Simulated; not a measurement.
# YN: band gap against volume

YN in the cubic space group Fm3̄m; a = 4.896 Å. The volume was set and the cell shape and atoms relaxed; bands by the unnamed code with r²SCAN. The gap is that between the band edges, searched over the whole zone.

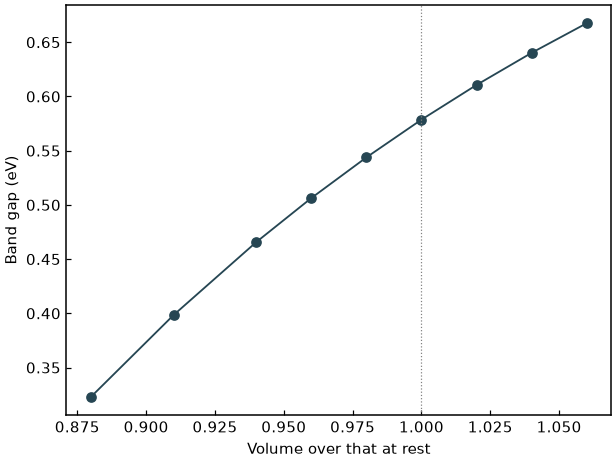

Around the cell at rest the gap widens as the crystal expands: dE_g/d(ln V) is 1.7 eV, or −10 meV/GPa. r²SCAN as a rule gives gaps that are too small; their change with strain is more reliable.

Unless a measurement is named, the values are calculated.

Wall times in the study that this comes from, which may hold more runs than are used here (unnamed code, r2SCAN, YN, 2 atoms, cutoff 600 eV), all on 4 threads of Intel Xeon Platinum 8488C (Sapphire Rapids), shared host:

| run | k-mesh | dense mesh | runs | wall time |
| --- | --- | --- | --- | --- |
| SCF | 6×6×6 | – | 1 | 0.8 s |
| cell relaxation | 10×10×10 | – | 2 | 3.5 to 3.8 s each |
| SCF | 10×10×10 | – | 9 | 0.98 to 1.4 s each |
| SCF, dense-mesh levels and bands, from a saved state | 10×10×10 | 14×14×14 | 6 | 1.4 to 1.8 s each |
| SCF and states at listed k-points, from a saved state | 10×10×10 | – | 9 | 1.3 to 1.7 s each |
| SCF, dense-mesh levels and bands, from a saved state | 10×10×10 | 16×16×16 | 3 | 1.6 to 1.7 s each |

Each time is that of one step. Some steps read the files of earlier runs, which need not all be listed here.
